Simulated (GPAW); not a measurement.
# X-ray absorption near the Pd L₃ edge of CuPd

CuPd, cubic, space group Pm3̄m (No. 221), with a = 2.988 Å. The absorbing Pd atom has eight Cu at 2.59 Å and six Pd at 2.99 Å as nearest neighbours. GPAW gave the spectrum, with LDA and dipole transitions into the empty bands. One of the 18 atoms of the repeated cell carries a core hole, and the excited electron sits in the lowest empty state. The lines are broadened by a Gaussian of 2.25 eV full width that widens to 3.5 eV at 25 eV.

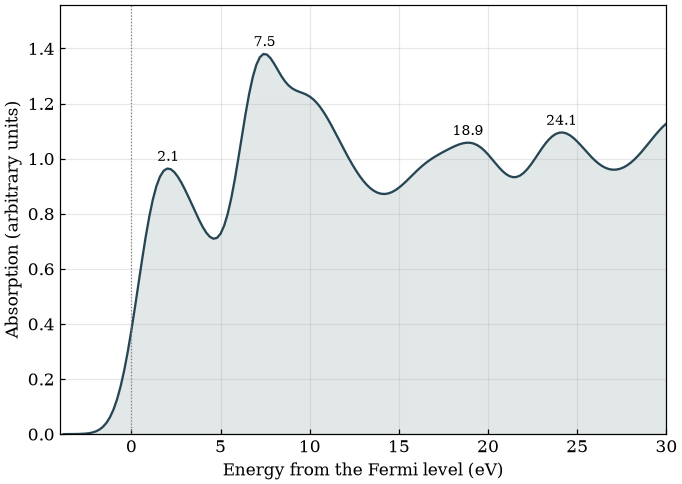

An L₃ edge shows transitions from the 2p level into empty d and, weakly, s states on the absorbing atom. The curve peaks 7.5 eV above the Fermi level; further maxima stand at 2.1 eV, 18.9 eV and 24.1 eV (70 %, 77 % and 79 % of its height). The L₂ edge, which follows at higher energy, isn't included. The cell is small for a core hole: its images are 6.7 Å away.

Unless a measurement is named, the values are calculated.

Measured cost of the runs behind these results (GPAW, LDA, CuPd, cutoff 430 eV), all on 4 MPI ranks of Arm Neoverse V2, shared host:

| run | atoms | k-mesh | spectrum's k-mesh | empty bands | core hole | wall time |
| --- | --- | --- | --- | --- | --- | --- |
| SCF | 2 | 8×8×8 | – | – | – | 5.6 s |
| core-level spectrum | 18 | 4×4×4 | 5×5×5 | 190 | XCH | 18 min |
